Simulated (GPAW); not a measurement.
**Bands by layer and vacuum level of monolayer PtTeSe**

Aim: the bands that angle-resolved photoemission would see on monolayer PtTeSe, and the vacuum level. Spin–orbit coupling is left out of the bands unless a step names it.

Method: DFT, LDA, PAW datasets of GPAW, plane waves, scalar-relativistic, in GPAW 26.7.0.

## Step 1: The structure

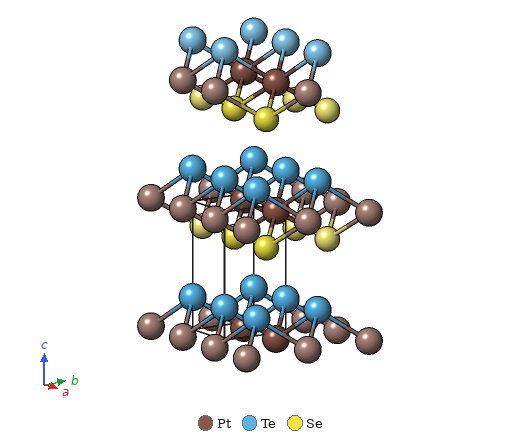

The starting structure, seen slightly off an axis (platinum brown, tellurium blue, selenium yellow). 2×1×2 cells are drawn. Some periodic images of atoms are drawn too.

Structure file:

```
Pt Te Se
1.0
     3.90767    0.00000    0.00000
    -1.95383    3.38414    0.00000
     0.00000    0.00000    5.34241
Pt Te Se
1 1 1
Direct
  0.33333 0.66667 0.99249
  0.00000 0.00000 0.25261
  0.66667 0.33333 0.75490
```

## Step 2: The crystal that the slab is cut from

The crystal itself, as given and without relaxation, is the reference for what the surface changes.

run.py reads:

```python
import json
import numpy as np
from ase import Atoms
from ase.parallel import paropen
from gpaw import GPAW, PW, FermiDirac, Mixer, MixerDif, setup_paths

atoms = Atoms(['Pt', 'Te', 'Se'],
              cell=[[3.907667, 0.0, 0.0], [-1.953834, 3.384139, 0.0], [0.0, 0.0, 5.342414]],
              scaled_positions=[[0.333333, 0.666667, 0.992486], [0.0, 0.0, 0.252615], [0.666667, 0.333333, 0.754899]],
              pbc=(True, True, True))
params = dict(mode=PW(420),
              xc='LDA',
              kpts={'size': (12, 12, 8), 'gamma': True},
              occupations=FermiDirac(0.05),
              nbands=-12,
              maxiter=200,
              txt='gs.txt')
atoms.calc = calc = GPAW(**params)
atoms.get_potential_energy()
ef = calc.get_fermi_level()
nk, ns = len(calc.get_ibz_k_points()), calc.get_number_of_spins()
out = dict(free=atoms.get_potential_energy(force_consistent=True), ef=ef, nel=calc.get_number_of_electrons(), cell=atoms.cell[:], frac=atoms.get_scaled_positions(wrap=False),
           eig=[[calc.get_eigenvalues(k, s) for k in range(nk)] for s in range(ns)], forces=atoms.get_forces(apply_constraint=False))
out['site_potential'] = calc.get_atomic_electrostatic_potentials()
dense = calc.fixed_density(kpts={'size': (12, 12, 10), 'gamma': True}, txt='dos.txt')
out['eig_dense'] = [[dense.get_eigenvalues(k, s) for k in range(len(dense.get_ibz_k_points()))] for s in range(ns)]
dos = dense.dos(shift_fermi_level=False)
e = ef + np.arange(-30, 12, 0.05)
out['e'], out['dos'] = e - ef, dos.raw_dos(e, width=0.1)
with paropen('out.json', 'w') as f:
    json.dump(out, f, default=lambda a: a.tolist())
```

Run with:

```console
$ OMP_NUM_THREADS=1 mpirun -n 4 gpaw python run.py > run.log
```

Numbers of over 12 decimals in the logs are rounded to 6 here.

The log of the run:

```text
__  _  _
 | _ |_)|_||  |
 |__||  | ||/\| - 26.7.0

units:  Angstrom and eV
cores:  4
OpenMP: True

Versions:

Paths:

Git-hashes:

OMP_NUM_THREADS: 1

Environment variables:
  GPAW_CPUPY:          False
  GPAW_DEBUG:          False
  GPAW_MPI_BACKEND:    cgpaw
  GPAW_MPI_OPTIONS:    None
  GPAW_NO_C_EXTENSION: False
  GPAW_NO_GPU_MPI:     False
  GPAW_TRACE:          False
  GPAW_USE_GPUS:       False

Input parameters:
  mode=PW(ecut=420.0),
  kpts=MonkhorstPack(size=(12, 12, 8), gamma=True),
  maxiter=200,
  nbands=-12,
  occupations=Occupations(name='fermi-dirac', width=0.05, fixmagmom=False),
  xc=XC(name='LDA')

Diagonalizing LCAO Hamiltonian
Converting LCAO to pw mode

         Pt

             Se

       Te

Atoms  # Å, Bohr magnetons
|   | symbol |         x |        y |        z |    initial magnetic moments |
|---|--------|-----------|----------|----------|-----------------------------|
| 0 |     Pt | -0.000002 | 2.256094 | 5.302271 | ( 0.0000,  0.0000,  0.0000) |
| 1 |     Te |  0.000000 | 0.000000 | 1.349574 | ( 0.0000,  0.0000,  0.0000) |
| 2 |     Se |  1.953835 | 1.128045 | 4.032983 | ( 0.0000,  0.0000,  0.0000) |

Unit cell  # Å
| periodic |         x |        y |        z |  lengths |     angles |
|----------|-----------|----------|----------|----------|------------|
|      yes |  3.907667 | 0.000000 | 0.000000 | 3.907667 |  90.000000 |
|      yes | -1.953834 | 3.384139 | 0.000000 | 3.907667 |  90.000000 |
|      yes |  0.000000 | 0.000000 | 5.342414 | 5.342414 | 120.000006 |

Number of symmetries: 1
Symmetry operations  # r_c * U_cc + t_c -> r_c
|   | kind |            matrix            |
|---|------|------------------------------|
| 0 |  E   |  1, 0, 0,  0, 1, 0,  0, 0, 1 |

BZ-sampling:
  Number of BZ points: 1152
  Number of IBZ points: 580

  Monkhorst-Pack size: [12, 12, 8]
  Monkhorst-Pack shift: [0.041667, 0.041667, 0.0625]

K-points  # in reciprocal-cell coordinates
|     |                                coordinates |     weight |
|-----|--------------------------------------------|------------|
|   0 | ( -0.00000000,  -0.00000000,   0.00000000) | 0.00086806 |
|   1 | ( -0.00000000,  -0.00000000,   0.12500000) | 0.00173611 |
|   2 | ( -0.00000000,  -0.00000000,   0.25000000) | 0.00173611 |
|   3 | ( -0.00000000,  -0.00000000,   0.37500000) | 0.00173611 |
|   4 | ( -0.00000000,  -0.00000000,   0.50000000) | 0.00086806 |
|   5 | ( -0.00000000,   0.08333333,  -0.37500000) | 0.00173611 |
|   6 | ( -0.00000000,   0.08333333,  -0.25000000) | 0.00173611 |
|   7 | ( -0.00000000,   0.08333333,  -0.12500000) | 0.00173611 |
|   8 | ( -0.00000000,   0.08333333,   0.00000000) | 0.00173611 |
|   9 | ( -0.00000000,   0.08333333,   0.12500000) | 0.00173611 |
| ... |                                            |            |
| 579 | (  0.50000000,   0.50000000,   0.50000000) | 0.00086806 |

Plane wave coefficients: 1416
Cutoff: 420.0 eV

Spin-components: 1 (collinear spins)
Bands:           26
Projectors:      16
Spin-degeneracy: 2
Datatype:        complex128

  Storage: CPU
  Wave functions: 337_068_160 bytes (84_267_040 per core)
  Projectors: 362_996_480 bytes (90_749_120 per core)

Parallelization:
  kpt:    4
  domain: 1
  band:   1

Density:
  Valence electrons: 28.0
  Components: 1
  Grid points: [20 20 27]
  Charge: 0.0  # |e|

Potential:
  Grid points: [20 20 27]

species:
  Pt:
    name:    Platinum
    Z:       78.0
    valence: 16
    core:    62
    charge:  0.0  # [|e|]
    file:    Pt.LDA.gz
    compensation charges:
      type: gauss
      rc: 0.41  # [Å]
      lmax: 2
    cutoffs:
      filter: 2.26  # [Å]
      core: 2.26  # [Å]
    projectors
    | kind |    occ | energy [eV] | rcut [Å] |
    |------|--------|-------------|----------|
    |   6s |  1.000 |      -5.930 |    1.307 |
    |   5p |  6.000 |     -56.318 |    1.371 |
    |   6p |  0.000 |      -0.962 |    1.371 |
    |   5d |  9.000 |      -6.387 |    1.307 |
    |    s |        |      21.281 |    1.307 |
    |    d |        |      20.825 |    1.307 |

    Using partial waves for Pt as LCAO basis

  Te:
    name:    Tellurium
    Z:       52.0
    valence: 6
    core:    46
    charge:  0.0  # [|e|]
    file:    Te.LDA.gz
    compensation charges:
      type: gauss
      rc: 0.36  # [Å]
      lmax: 2
    cutoffs:
      filter: 2.09  # [Å]
      core: 3.17  # [Å]
    projectors
    | kind |    occ | energy [eV] | rcut [Å] |
    |------|--------|-------------|----------|
    |   5s |  2.000 |     -15.337 |    1.180 |
    |   5p |  4.000 |      -6.113 |    1.196 |
    |    s |        |      11.875 |    1.180 |
    |    p |        |      21.098 |    1.196 |
    |    d |        |       0.000 |    1.238 |

    Using partial waves for Te as LCAO basis

  Se:
    name:    Selenium
    Z:       34.0
    valence: 6
    core:    28
    charge:  0.0  # [|e|]
    file:    Se.LDA.gz
    compensation charges:
      type: gauss
      rc: 0.27  # [Å]
      lmax: 2
    cutoffs:
      filter: 1.77  # [Å]
      core: 2.67  # [Å]
    projectors
    | kind |    occ | energy [eV] | rcut [Å] |
    |------|--------|-------------|----------|
    |   4s |  2.000 |     -17.472 |    0.847 |
    |   4p |  4.000 |      -6.656 |    1.005 |
    |    s |        |       9.739 |    0.847 |
    |    p |        |      20.555 |    1.005 |
    |    d |        |       0.000 |    0.847 |

    Using partial waves for Se as LCAO basis

Reference energy: -750751.418653  # eV

eigensolver:
  PPCG
  Converge bands: occupied
  niter=2

density mixing:
  MSR1-Mixer
  Pratt-step length: 0.05
  Maximum mixing coefficient: 0.75
  Old densities: 10
  SVD Regularization: 0.005
  Good broyden scale: 1.0
  Trust region scale: 1.0
  Backstep threshold: 4.0
  History deletion threshold: 6.0
  Fourier metric: weight=20.0, sigma=0.015

occupation numbers:
  Fermi-Dirac:
    width: 0.0500  # eV

poisson solver:
  ecut: 3360.0  # eV

xc functional:
  name: None

Initialization done in: 2.134 s

convergence criteria:
- Maximum [total energy] change in last 3 cyles: 0.0005 eV / valence electron
- Maximum integral of absolute [dens]ity change: 0.0001 electrons / valence electron
- Maximum integral of absolute [eigenst]ate change: 4e-08 eV^2 / valence electron
maximum number of iterations: 200

SCF iterations
|iter     |     time |      energy | eigst |  dens |
|---------|----------|-------------|-------|-------|
|iter:   1|       0s |  -17.834263 | +0.12 |       |
|iter:   2|       3s |  -17.584949 | -1.96 | -1.12 |
|iter:   3|       6s |  -17.117534 | -2.07 | -1.19 |
|iter:   4|       9s |  -17.062966 | -3.17 | -1.56 |
|iter:   5|      12s |  -17.049289 | -3.71 | -1.92 |
|iter:   6|      15s |  -17.048256 | -4.38 | -2.48 |
|iter:   7|      17s |  -17.047992c| -5.08 | -2.81 |
|iter:   8|      20s |  -17.047983c| -5.84 | -3.30 |
|iter:   9|      23s |  -17.047985c| -6.99 | -3.94 |
|iter:  10|      24s |  -17.047985c| -7.70c| -4.72c|

Converged in 10 steps
SCF loop duration: 27.011 s (2.701 s/step)
Energy contributions relative to reference atoms: (reference = -750751.418653)

Energy contributions:
  Kinetic:          -1.809273
  Coulomb:          -0.547629
  Zero:             -0.562798
  External:          0.000000
  Xc:              -14.124022
  Entropy:          -0.008525
  Spinorbit:         0.000000
  ----------------------------
  Free energy:     -17.052248
  Extrapolated:    -17.047985

dipole moment: (-8.533736, -14.427494, 17.231978)  # |e|*Ang

Fermi level: 7.420
Eigenvalues  # (at kpt = [-0.000, -0.000, 0.000])
| band index |      eig [eV] | occ [0-2] |
|------------|---------------|-----------|
|          0 |       -46.062 |     2.000 |
|        ... |               |           |
|          5 |         0.876 |     2.000 |
|          6 |         1.684 |     2.000 |
|          7 |         1.684 |     2.000 |
|          8 |         3.762 |     2.000 |
|          9 |         3.763 |     2.000 |
|         10 |         4.932 |     2.000 |
|         11 |         6.736 |     2.000 |
|         12 |         6.736 |     2.000 |
|         13 |         8.166 |     0.000 |
|         14 |         8.893 |     0.000 |
|         15 |         8.893 |     0.000 |
|         16 |        10.470 |     0.000 |
|         17 |        11.763 |     0.000 |
|         18 |        14.084 |     0.000 |
|         19 |        14.084 |     0.000 |
|         20 |        17.248 |     0.000 |
|        ... |               |           |
|         25 |        18.850 |     0.000 |

No gap
No difference between direct/indirect transitions

Forces  # eV/Ang
|        x |        y |        z |
|----------|----------|----------|
|  0.00003 | -0.00006 |  0.02446 |  # Pt   0
| -0.00001 |  0.00014 | -0.27236 |  # Te   1
| -0.00002 | -0.00008 |  0.24779 |  # Se   2

Force computation time: 0.170  # s

timing:  # [seconds]
  Total:  51.123  # ━━━━━━━━━━━━━━━━━━━━━━━━━━━━━━━━━━━━━━━━━━━━━━━━━━━━━━━━━
  Init:    1.909  # ━━
  SCF:    27.011  # ━━━━━━━━━━━━━━━━━━━━━━━━━━━━━━
  Forces:  0.170  #

Max RSS: 516.492  # MiB
```

It took 52 s on 4 MPI ranks of AMD EPYC 9R45, shared host.

Numbers from this step:

* free energy: -17.05 eV
* Fermi energy: 7.420 eV
* DOS at the Fermi level: 0.996 states/eV/cell

The DOS has structure finer than the step of the table below, so its rows give means over 1 eV, whole bins alone (the curve runs from -15.7 to 7.9 eV). Peaks (eV: height): -13.4: 3.88, -11.8: 5.41, -5.5: 5.02, -4.1: 5.21, -3.2: 6.94, 1.5: 2.98, 6.9: 2.74.

The DOS by E, zero at the Fermi level; means over each step:

| E (eV) | DOS (states/eV/cell) |
| --- | --- |
| -15 | 0.0187 |
| -14 | 1.06 |
| -13 | 0.965 |
| -12 | 1.96 |
| -11 | 4.5e-4 |
| -10 | 0 |
| -9 | 0 |
| -8 | 0 |
| -7 | 0.454 |
| -6 | 2.86 |
| -5 | 3.22 |
| -4 | 3.44 |
| -3 | 3.54 |
| -2 | 2.68 |
| -1 | 1.46 |
| 0 | 1.03 |
| 1 | 2.09 |
| 2 | 1.25 |
| 3 | 0.0793 |
| 4 | 1.41 |
| 5 | 1.23 |
| 6 | 1.39 |
| 7 | 2.16 |

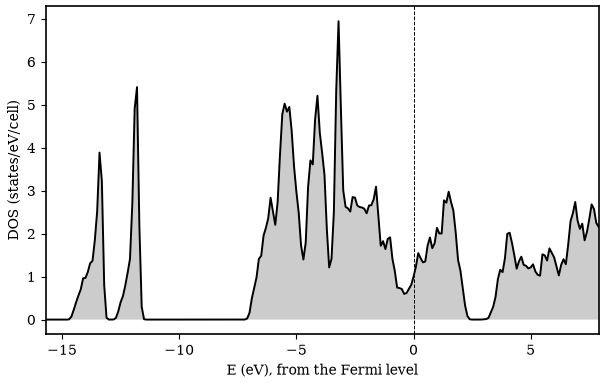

DOS, plotted against E.

(Continued in part 2 of 5.)

[Logs are printed without paths, hosts, clocks, repeated set-up lines and the standing remarks that a program may print on its own settings, such as how far it seeks lower states.]

[Hosts, paths, dates, database ids (printed as entryN), source tags and the programs' standing remarks are cut or masked in the printed files.]

[Maps of the electrostatic potential energy from the unnamed code leave out the sawtooth potential of an applied field or a dipole correction, so their vacuum need not be flat; work functions include it.]
